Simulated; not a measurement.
# Single-point calculation, with input and output: C$_{2}$H$_{4}$AlO (charge −1)

- system: C$_{2}$H$_{4}$AlO, charge −1
- method: RKS PBE0-D4/def2-TZVPPD

The geometry comes from this level: PBE0-D4/def2-TZVPD.

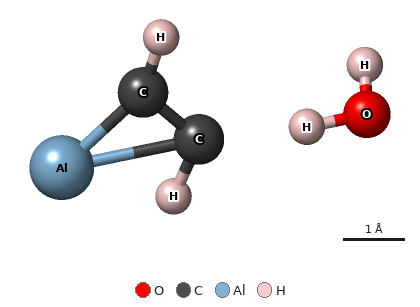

*The structure (ball-and-stick view, seen at a tilt). Sticks mark near contacts.*

### Input file
```yaml
crystal:
  periodic: [false, false, false]
  atoms:
    - {symbol: O, position_ang: [0.647010, -2.228715, -0.178544]}
    - {symbol: C, position_ang: [-0.239273, 1.495125, -0.448847]}
    - {symbol: C, position_ang: [0.026819, 0.468749, 0.389148]}
    - {symbol: Al, position_ang: [-0.616933, 2.576527, 1.085785]}
    - {symbol: H, position_ang: [-0.155990, 1.363814, -1.526011]}
    - {symbol: H, position_ang: [-0.089729, 0.710330, 1.512182]}
    - {symbol: H, position_ang: [-0.157248, -2.474218, -0.641121]}
    - {symbol: H, position_ang: [0.471793, -1.250994, 0.063616]}
basis:
  gaussian: {orbitals: "def2-TZVPPD.json"}
total_charge: -1
hamiltonian: {xc: pbe0, dispersion: d4}
output: {orbitals: {seedname: orbitals}}
```

Run on 2 threads of Arm Neoverse V2, 23 GiB of memory available, shared host.

Run as:
```bash
dft run in.yaml --threads 2 --pin off --events-out ev --progress --plain --max-ram 4352MiB
```

### The program's output
```
Functional definition: PBE0
  name "PBE0"
  cite "Adamo & Barone, J. Chem. Phys. 110, 6158 (1999) doi:10.1063/1.478522"
  cite "Perdew, Burke & Ernzerhof, Phys. Rev. Lett. 77, 3865 (1996) doi:10.1103/PhysRevLett.77.3865"
  parent pbe
  parameter a = 0.25
  parameter kappa = 0.804
  parameter beta = 0.06672455060314922
  exchange = (1 - a)*pbe_x(kappa = kappa, mu = beta*pi^2/3) + a*exact_x
  correlation = pbe_c(beta = beta)
1079 factors; their error is unknown
mean field evaluation 1: about -10771.0294 eV, gradient 4.4e1 eV
mean field evaluation 2: about -10756.6959 eV, gradient 8.0e1 eV
mean field evaluation 4: about -10775.4236 eV, gradient 8.4e0 eV
mean field evaluation 8: about -10775.5964 eV, gradient 1.9e-1 eV
mean field evaluation 16: about -10775.6219 eV, gradient 1.1e-4 eV
mean field -10775.62191555 eV, -395.9968014178 hartree, gradient 4.7e-5 eV, S^2 0.000000; 0 other end points of the search recorded, 0 dependent functions left out
reference -10775.62195778 eV, -395.9968029694 hartree; 19, 19 occupied and 211, 211 virtual orbitals, 1079 factors
Total energy: -10775.74634050 eV, -396.0013739500 hartree
```

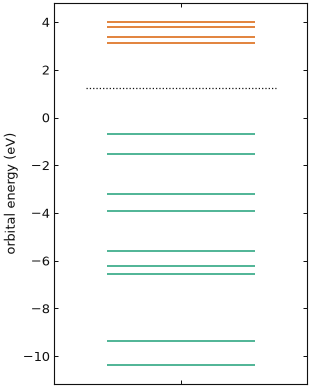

*Orbital energies near the frontier; the dotted line parts filled from empty levels, and levels within 0.02 eV of each other stand side by side.*

Highest filled −0.69 eV, lowest empty 3.14 eV, 3.83 eV apart.

### Key numbers

- outcome: converged
- total energy: −10775.7463 eV
- mean-field energy: −10775.6220 eV
- dispersion energy: −0.1244 eV
- SCF solution under orbital rotations: stable
- HOMO: −0.69 eV
- LUMO: 3.14 eV
- wall time: 3.6 s (CPU time 7 s)
- peak memory: 0.43 GiB
